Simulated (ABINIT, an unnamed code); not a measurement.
## Cl (Cmce): G0W0 on several meshes in ABINIT

Wanted: mesh dependence and cost of G0W0 for Cl (Cmce).

Main program and level: ABINIT 10.8.3; PBE and many-body steps on it, plane waves.

### Step 1. The structure

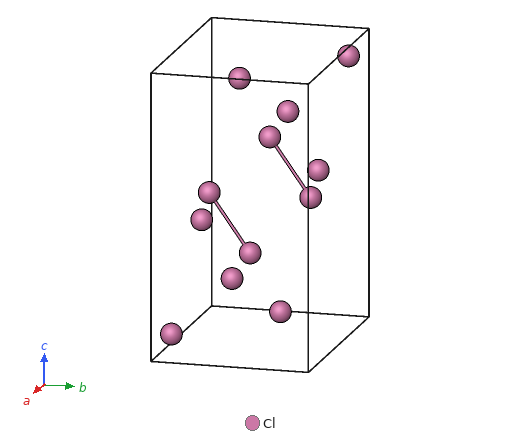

Start, viewed slightly off an axis; chlorine pink. This picture shows the conventional cell, with its axes. Bonds to atoms that aren't drawn are left out. Some periodic images of atoms are drawn too.

The cell and positions come from the Crystallography Open Database and are kept as given unless a step says otherwise.

### Step 2. Empty states on the mesh, 4×4×1 mesh, 222 bands

This step: ABINIT 10.8.3; DFT, PBE, plane waves, norm-conserving pseudopotentials.

The sums over transitions need many empty states on a uniform mesh; this step solves for them.

The input, run.abi:

```
acell 3*1.0 Angstrom
rprim 
  3.145000000000 -2.250000000000 0.000000000000
  3.145000000000 2.250000000000 0.000000000000
  0.000000000000 0.000000000000 8.210000000000
ntypat 1
znucl 17
natom 4
typat 1 1 1 1
xred 
  0.870000000000 0.130000000000 0.100000000000
  0.630000000000 0.370000000000 0.600000000000
  0.130000000000 0.870000000000 0.900000000000
  0.370000000000 0.630000000000 0.400000000000
pp_dirpath "pseudos"
pseudos "Cl.upf"
ecut 25
ngkpt 4 4 1
nshiftk 1
shiftk 0 0 0
kptopt 1
chksymbreak 0
iscf -2
irdden 1
istwfk *1
nband 222
nbdbuf 20
tolwfr 1e-09
nstep 60
prtvol 0
indata_prefix "in"
outdata_prefix "out"
tmpdata_prefix "tmp"
```

On the command line:

```sh
$ OMP_NUM_THREADS=1 mpirun -n 4 abinit run.abi > log
```

Numbers of over 12 decimals in the logs are rounded to 6 here.

Output:

```text
.Version 10.8.3 of ABINIT. v10.8.2 released Aug 2026.

 Symmetries : space group Cm c a (# 64); Bravais oC (1-face-center ortho.)
[... echo of the input left out ...]
== DATASET  1 ==================================================================
-   mpi_nproc: 4, omp_nthreads: 1 (-1 if OMP is not activated)

--- !DatasetInfo
iteration_state: {dtset: 1, }
dimensions: {natom: 4, nkpt: 7, mband: 222, nsppol: 1, nspinor: 1, nspden: 1, mpw: 4689, }
cutoff_energies: {ecut:  25.0, pawecutdg:  -1.0, }
[...]
2.77136    2.78751    2.80373    2.80383    2.80993    2.82451    2.82457    2.82656
   2.83195    2.84388    2.84518    2.85232    2.85275    2.87123    2.88282    2.88811
   2.91026    2.91097    2.91229    2.95392    2.95556    3.00037
 prteigrs : prtvol=0 or 1, do not print more k-points.

== END DATASET(S) ==============================================================
================================================================================

 -outvars: echo values of variables after computation  --------
            nband         222
             nkpt           7
          spgroup          64
 [... the other variables as echoed above ...]

 Calculation completed.
```

It took 83 s on 4 MPI ranks of Intel Xeon Platinum 8488C (Sapphire Rapids), shared host; peak memory 0.46 GiB.

Numbers from this step:

```
gap                                                           : 2.469 eV
k of the valence top                                          : 0.5, 0.5, 0
k of the conduction bottom                                    : 0, 0, 0
least direct gap                                              : 2.525 eV
k points computed                                             : 7
lowest point of the top converged band, above the valence top : 75.1355 eV
```

On this mesh the gap is 2.469 eV.

The density comes from a self-consistent run that is not shown.

### Step 3. Screening, 4×4×1 mesh, 91 bands, screening to 114.3 eV

The RPA dielectric matrix is built and inverted for each q.

This step: RPA screening on PBE, plane waves, norm-conserving pseudopotentials.

run.abi: that of step 2 with these lines changed.

```diff
@@ -22,10 +22,11 @@
 chksymbreak 0
-iscf -2
-irdden 1
 istwfk *1
-nband 222
-nbdbuf 20
-tolwfr 1e-09
-nstep 60
-prtvol 0
+occopt 1
+irdwfk 1
+optdriver 3
+nband 91
+ecuteps 4.2
+inclvkb 2
+awtr 1
+symchi 1
 indata_prefix "in"
```

Output:

```text
.Version 10.8.3 of ABINIT. v10.8.2 released Aug 2026.

 Symmetries : space group Cm c a (# 64); Bravais oC (1-face-center ortho.)
[... echo of the input left out ...]
== DATASET  1 ==================================================================
-   mpi_nproc: 4, omp_nthreads: 1 (-1 if OMP is not activated)

--- !DatasetInfo
iteration_state: {dtset: 1, }
dimensions: {natom: 4, nkpt: 7, mband: 91, nsppol: 1, nspinor: 1, nspden: 1, mpw: 4689, }
cutoff_energies: {ecut:  25.0, pawecutdg:  -1.0, }
electrons: {nelect:   2.80000000E+01, charge:   0.00000000E+00, occopt:   1.00000000E+00, tsmear:   1.00000000E-02, }

 SCREENING: Calculation of the susceptibility and dielectric matrices

 Based on a program developped by R.W. Godby, V. Olevano, G. Onida, and L. Reining.
 Incorporated in ABINIT by V. Olevano, G.-M. Rignanese, and M. Torrent.
.Using double precision arithmetic ; gwpc =  8

[... cell and pseudopotentials left out ...]
--------------------------------------------------------------------------------

 ==== K-mesh for the wavefunctions ====
 Number of points in the irreducible wedge :     7
[... list of points left out ...]
 Together with  8 symmetry operations and time-reversal symmetry
 yields    16 points in the full Brillouin Zone.

 ==== Q-mesh for the screening function ====
 Number of points in the irreducible wedge :     7
[... list of points left out ...]
 Together with  8 symmetry operations and time-reversal symmetry
 yields    16 points in the full Brillouin Zone.

 setmesh: FFT mesh size selected  =    24x   24x   50
          total number of points  =        28800

 vcoul_init : cutoff-mode = AUXILIARY_FUNCTION
 q-points for optical limit:   1
     1)      0.000010    0.000020    0.000030

- screening: taking advantage of time-reversal symmetry
- Maximum band index for partially occupied states nbvw = 14
- Remaining bands to be divided among processors   nbcw = 77
- Number of bands treated by each node ~19

 Number of electrons calculated from density =   28.0000; Expected =   28.0000
 average of density, n =  0.035710
 r_s =    1.8838
 omega_plasma =   18.2284 [eV]

 calculating chi0 at frequencies [eV] :
  1    0.000000E+00    0.000000E+00
  2    0.000000E+00    1.822838E+01

--------------------------------------------------------------------------------
  q-point number  1        q = ( 0.000000, 0.000000, 0.000000) [r.l.u.]
--------------------------------------------------------------------------------
[... chi0 elements left out ...]
 For q-point:  0.000010 0.000020 0.000030
  dielectric constant =   2.6766
  dielectric constant without local fields =   3.3072

  Average fulfillment of the sum rule on Im[epsilon] for q-point    1 :     64.27  [%]
[... wings left out ...]
  q-point number  2        q = ( 0.250000, 0.000000, 0.000000) [r.l.u.]
--------------------------------------------------------------------------------
[... chi0 elements left out ...]
  Average fulfillment of the sum rule on Im[epsilon] for q-point    2 :     69.93  [%]

 [... 5 further q-points ...]
```

Run time: 21 s. Hardware: 4 MPI ranks; peak memory 0.85 GiB; 84 s of CPU time.

Numbers from this step:

```
ε∞ with local fields, on this mesh, along the program's q direction : 2.677
the same without local fields                                       : 3.307
plasma frequency                                                    : 18.23 eV
plane waves in the screening matrix                                 : 329
```

Local fields lower ε∞ by 19 %. On a Γ-centred mesh this coarse the value itself is usually too large, while a short band sum pulls it down.

### Step 4. 4×4×1

The self-energy is evaluated for the states that the input lists, and the levels follow from it, in one-shot runs by the linearised quasiparticle equation.

This step: G0W0 on PBE, plane waves, norm-conserving pseudopotentials.

run.abi: that of step 3 with these lines changed.

```diff
@@ -25,8 +25,17 @@
 irdwfk 1
-optdriver 3
+optdriver 4
 nband 91
+gwcalctyp 0
+ecutsigx 25
+symsigma 1
+nkptgw 2
+kptgw 
+  0.5000000000 0.5000000000 0.0000000000
+  0.0000000000 0.0000000000 0.0000000000
+bdgw 
+  13 16
+  13 16
 ecuteps 4.2
-inclvkb 2
-awtr 1
-symchi 1
+irdscr 1
+ppmodel 1
 indata_prefix "in"
```

Output:

```text
.Version 10.8.3 of ABINIT. v10.8.2 released Aug 2026.

 Symmetries : space group Cm c a (# 64); Bravais oC (1-face-center ortho.)
[... echo of the input left out ...]
== DATASET  1 ==================================================================
-   mpi_nproc: 4, omp_nthreads: 1 (-1 if OMP is not activated)

--- !DatasetInfo
iteration_state: {dtset: 1, }
dimensions: {natom: 4, nkpt: 7, mband: 91, nsppol: 1, nspinor: 1, nspden: 1, mpw: 4689, }
cutoff_energies: {ecut:  25.0, pawecutdg:  -1.0, }
electrons: {nelect:   2.80000000E+01, charge:   0.00000000E+00, occopt:   1.00000000E+00, tsmear:   1.00000000E-02, }

 SIGMA: Calculation of the GW corrections

 Based on a program developped by R.W. Godby, V. Olevano, G. Onida, and L. Reining.
 Incorporated in ABINIT by V. Olevano, G.-M. Rignanese, and M. Torrent.
.Using double precision arithmetic ; gwpc =  8

[... cell and pseudopotentials left out ...]
--------------------------------------------------------------------------------

 ==== K-mesh for the wavefunctions ====
 Number of points in the irreducible wedge :     7
[... list of points left out ...]
 Together with  8 symmetry operations and time-reversal symmetry
 yields    16 points in the full Brillouin Zone.

 ==== Q-mesh for screening function ====
 Number of points in the irreducible wedge :     7
[... list of points left out ...]
 Together with  8 symmetry operations and time-reversal symmetry
 yields    16 points in the full Brillouin Zone.

 vcoul_init : cutoff-mode = AUXILIARY_FUNCTION
 q-points for optical limit:   1
     1)      0.000010    0.000020    0.000030
 setmesh: FFT mesh size selected  =    36x   36x   72
          total number of points  =        93312

 Number of electrons calculated from density =   28.0000; Expected =   28.0000
 average of density, n =  0.035710
 r_s =    1.8838
 omega_plasma =   18.2284 [eV]

 === KS Band Gaps ===
  >>>> For spin  1
   Minimum direct gap =   2.5251 [eV], located at k-point      :   0.0000  0.0000  0.0000
   Fundamental gap    =   2.4691 [eV], Top of valence bands at :   0.5000  0.5000  0.0000
                                       Bottom of conduction at :   0.0000  0.0000  0.0000
 SIGMA fundamental parameters:
 PLASMON POLE MODEL  1
 number of plane-waves for SigmaX                 4675
 number of plane-waves for SigmaC and W            329
 number of plane-waves for wavefunctions          4675
 number of bands                                    91
 number of independent spin polarizations            1
 number of spinorial components                      1
 number of k-points in IBZ                           7
 number of q-points in IBZ                           7
 number of symmetry operations                       8
 number of k-points in BZ                           16
 number of q-points in BZ                           16
 number of frequencies for dSigma/dE                 9
 frequency step for dSigma/dE [eV]                0.25
 number of omega for Sigma on real axis              0
 max omega for Sigma on real axis  [eV]           0.00
 zcut for avoiding poles [eV]                     0.10

 EPSILON^-1 parameters (SCR file):
 dimension of the eps^-1 matrix on file            329
 dimension of the eps^-1 matrix used               329
 number of plane-waves for wavefunctions          4675
 number of bands                                    91
 number of q-points in IBZ                           7
 number of frequencies                               2
 number of real frequencies                          1
 number of imag frequencies                          1

 matrix elements of self-energy operator (all in [eV])

 Perturbative Calculation

--- !SelfEnergy_ee
iteration_state: {dtset: 1, }
kpoint     : [   0.500,    0.500,    0.000, ]
spin       : 1
KS_gap     :    2.546
QP_gap     :    5.843
Delta_QP_KS:    3.297
data: !SigmaeeData |
     Band     E0 <VxcDFT>   SigX SigC(E0)      Z dSigC/dE  Sig(E)    E-E0       E
       13  -1.186 -14.316 -18.732   2.746   0.792  -0.263 -15.638  -1.322  -2.508
       14  -0.824 -14.673 -19.126   2.730   0.795  -0.258 -16.043  -1.369  -2.193
       15   1.722 -14.111  -8.947  -2.743   0.797  -0.255 -12.183   1.928   3.650
       16   1.912 -14.248  -9.061  -2.717   0.795  -0.258 -12.284   1.964   3.876

--- !SelfEnergy_ee
iteration_state: {dtset: 1, }
kpoint     : [   0.000,    0.000,    0.000, ]
spin       : 1
KS_gap     :    2.525
QP_gap     :    5.745
Delta_QP_KS:    3.220
data: !SigmaeeData |
     Band     E0 <VxcDFT>   SigX SigC(E0)      Z dSigC/dE  Sig(E)    E-E0       E
       13  -0.970 -14.511 -18.996   2.730   0.795  -0.258 -15.907  -1.396  -2.366
       14  -0.880 -14.707 -19.155   2.744   0.794  -0.259 -16.060  -1.353  -2.233
       15   1.645 -13.984  -8.922  -2.723   0.798  -0.253 -12.117   1.867   3.512
       16   2.208 -14.632  -9.221  -2.838   0.791  -0.264 -12.597   2.035   4.243

== END DATASET(S) ==============================================================
================================================================================

 -outvars: echo values of variables after computation  --------
           etotal      0.0000000000E+00
            nband          91
             nkpt           7
          spgroup          64
 [... the other variables as echoed above ...]

 Calculation completed.
```

It took 7.8 s on 4 MPI ranks; peak memory 0.84 GiB; 30 s of CPU time.

Numbers from this step:

```yaml
g0w0_gap_on_the_points_computed: 5.705 eV
starting_gap_on_the_mesh: 2.469 eV
k_of_the_valence_top: 0.5, 0.5, 0
k_of_the_conduction_bottom: 0, 0, 0
z_at_the_valence_top: 0.795
z_at_the_conduction_bottom: 0.798
least_direct_g0w0_gap_on_the_computed_points: 5.745 eV
```

The gap on the mesh goes from 2.47 eV to 5.71 eV, a correction of +3.24 eV.

### Step 5. Empty states on the mesh, 2×2×1 mesh, 99 bands

This step: DFT, PBE, plane waves, norm-conserving pseudopotentials.

run.abi: that of step 4 with these lines changed.

```diff
@@ -17,3 +17,3 @@
 ecut 25
-ngkpt 4 4 1
+ngkpt 2 2 1
 nshiftk 1
@@ -22,20 +22,10 @@
 chksymbreak 0
+iscf -2
+irdden 1
 istwfk *1
-occopt 1
-irdwfk 1
-optdriver 4
-nband 91
-gwcalctyp 0
-ecutsigx 25
-symsigma 1
-nkptgw 2
-kptgw 
-  0.5000000000 0.5000000000 0.0000000000
-  0.0000000000 0.0000000000 0.0000000000
-bdgw 
-  13 16
-  13 16
-ecuteps 4.2
-irdscr 1
-ppmodel 1
+nband 99
+nbdbuf 8
+tolwfr 1e-09
+nstep 60
+prtvol 0
 indata_prefix "in"
```

Output:

```text
.Version 10.8.3 of ABINIT. v10.8.2 released Aug 2026.

 Symmetries : space group Cm c a (# 64); Bravais oC (1-face-center ortho.)
[... echo of the input left out ...]
== DATASET  1 ==================================================================
-   mpi_nproc: 4, omp_nthreads: 1 (-1 if OMP is not activated)
-    --> not optimal distribution: autoparal keyword recommended in input file <--

--- !DatasetInfo
iteration_state: {dtset: 1, }
dimensions: {natom: 4, nkpt: 3, mband: 99, nsppol: 1, nspinor: 1, nspden: 1, mpw: 4676, }
cutoff_energies: {ecut:  25.0, pawecutdg:  -1.0, }
[...]
1.36020    1.36871    1.38526    1.38578    1.38988    1.43786    1.46010    1.47204
   1.48100    1.53866    1.54060    1.54433    1.55707    1.56311    1.56991    1.57107
   1.58999    1.59264    1.59982
 prteigrs : prtvol=0 or 1, do not print more k-points.

== END DATASET(S) ==============================================================
================================================================================

 -outvars: echo values of variables after computation  --------
            nband          99
             nkpt           3
          spgroup          64
 [... the other variables as echoed above ...]

 Calculation completed.
```

Run time: 14 s. Hardware: 4 MPI ranks; peak memory 0.32 GiB.

Numbers from this step:

```
gap                                                           : 2.469 eV
k of the valence top                                          : 0.5, 0.5, 0
k of the conduction bottom                                    : 0, 0, 0
least direct gap                                              : 2.525 eV
k points computed                                             : 3
lowest point of the top converged band, above the valence top : 39.76 eV
```

On this mesh the gap is 2.469 eV.

### Step 6. Screening, 2×2×1 mesh, 91 bands, screening to 114.3 eV

This step: RPA screening on PBE, plane waves, norm-conserving pseudopotentials.

run.abi: that of step 5 with these lines changed.

```diff
@@ -22,10 +22,11 @@
 chksymbreak 0
-iscf -2
-irdden 1
 istwfk *1
-nband 99
-nbdbuf 8
-tolwfr 1e-09
-nstep 60
-prtvol 0
+occopt 1
+irdwfk 1
+optdriver 3
+nband 91
+ecuteps 4.2
+inclvkb 2
+awtr 1
+symchi 1
 indata_prefix "in"
```

Output:

```text
.Version 10.8.3 of ABINIT. v10.8.2 released Aug 2026.

 Symmetries : space group Cm c a (# 64); Bravais oC (1-face-center ortho.)
[... echo of the input left out ...]
== DATASET  1 ==================================================================
-   mpi_nproc: 4, omp_nthreads: 1 (-1 if OMP is not activated)

--- !DatasetInfo
iteration_state: {dtset: 1, }
dimensions: {natom: 4, nkpt: 3, mband: 91, nsppol: 1, nspinor: 1, nspden: 1, mpw: 4676, }
cutoff_energies: {ecut:  25.0, pawecutdg:  -1.0, }
electrons: {nelect:   2.80000000E+01, charge:   0.00000000E+00, occopt:   1.00000000E+00, tsmear:   1.00000000E-02, }

 SCREENING: Calculation of the susceptibility and dielectric matrices

 Based on a program developped by R.W. Godby, V. Olevano, G. Onida, and L. Reining.
 Incorporated in ABINIT by V. Olevano, G.-M. Rignanese, and M. Torrent.
.Using double precision arithmetic ; gwpc =  8

[... cell and pseudopotentials left out ...]
--------------------------------------------------------------------------------

 ==== K-mesh for the wavefunctions ====
 Number of points in the irreducible wedge :     3
[... list of points left out ...]
 Together with  8 symmetry operations and time-reversal symmetry
 yields     4 points in the full Brillouin Zone.

 ==== Q-mesh for the screening function ====
 Number of points in the irreducible wedge :     3
[... list of points left out ...]
 Together with  8 symmetry operations and time-reversal symmetry
 yields     4 points in the full Brillouin Zone.

 setmesh: FFT mesh size selected  =    24x   24x   50
          total number of points  =        28800

 vcoul_init : cutoff-mode = AUXILIARY_FUNCTION
 q-points for optical limit:   1
     1)      0.000010    0.000020    0.000030

- screening: taking advantage of time-reversal symmetry
- Maximum band index for partially occupied states nbvw = 14
- Remaining bands to be divided among processors   nbcw = 77
- Number of bands treated by each node ~19

 Number of electrons calculated from density =   28.0000; Expected =   28.0000
 average of density, n =  0.035710
 r_s =    1.8838
 omega_plasma =   18.2284 [eV]

 calculating chi0 at frequencies [eV] :
  1    0.000000E+00    0.000000E+00
  2    0.000000E+00    1.822838E+01

--------------------------------------------------------------------------------
  q-point number  1        q = ( 0.000000, 0.000000, 0.000000) [r.l.u.]
--------------------------------------------------------------------------------
[... chi0 elements left out ...]
 For q-point:  0.000010 0.000020 0.000030
  dielectric constant =   2.5834
  dielectric constant without local fields =   3.2079

  Average fulfillment of the sum rule on Im[epsilon] for q-point    1 :     64.44  [%]
[... wings left out ...]
  q-point number  2        q = ( 0.500000, 0.000000, 0.000000) [r.l.u.]
--------------------------------------------------------------------------------
[... chi0 elements left out ...]
  Average fulfillment of the sum rule on Im[epsilon] for q-point    2 :     65.12  [%]

 [... 1 further q-points ...]
```

The job ended after 5.8 s (4 MPI ranks; peak memory 0.5 GiB).

Numbers from this step:

- ε∞ with local fields, on this mesh, along the program's q direction: 2.583
- the same without local fields: 3.208
- plasma frequency: 18.23 eV
- plane waves in the screening matrix: 329

(Part 1 of 2 ends here.)

[Paths, hosts, dates, memory and timing lines, banners, echoed tables and standing remarks are left out of the program output.]

[Logs are printed without paths, hosts, clocks, repeated set-up lines and the standing remarks that a program may print on its own settings, such as how far it seeks lower states.]

[Runs of the session that timed out or met a known fault of the program may be left out.]

[Hosts, paths, dates, database ids (printed as entryN), source tags and the programs' standing remarks are cut or masked in the printed files.]

[G0W0 gaps are taken among the corrected bands and points alone; a level outside them can change the order at an edge.]

[Where the unnamed code stands beside ABINIT at settings called matched, ABINIT's density can come from a denser mesh and the files from another edition; pairs whose starting gaps differed by over 0.03 eV were left out, so agreement reads better than it is.]
